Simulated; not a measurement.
# Br on the O site in CaO: how the atoms around it move

Br on the O site in CaO, a crystal with space group Fm3̄m: charge state +1, in a supercell of 54 atoms. The atoms were relaxed with r²SCAN.

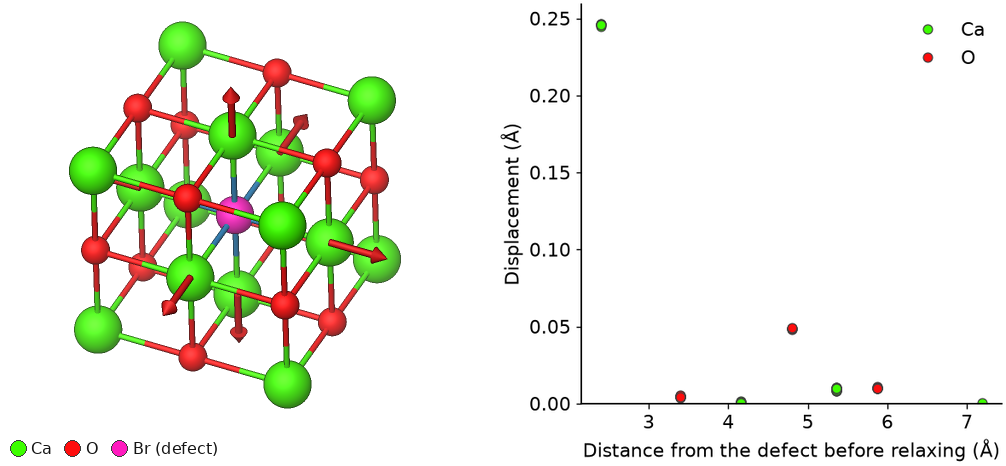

Left: the surroundings of the defect before relaxing, with arrows 6 times as long as the displacements. Right: how far each other atom moves.

The nearest neighbours of the Br atom are six Ca. Their distance from it grows from 2.40 to 2.64 Å on average. The largest displacement of another atom is 0.25 Å; beyond 5.1 Å, half the shortest distance between a defect and its periodic image, no atom moves by more than 0.02 Å.

The run (relaxation of atoms, r2SCAN, Ca27BrO26, 54 atoms, charge +1, k-mesh 1×1×1, cutoff 500 eV) took 1.7 min on 4 threads of Arm Neoverse V1, shared host.
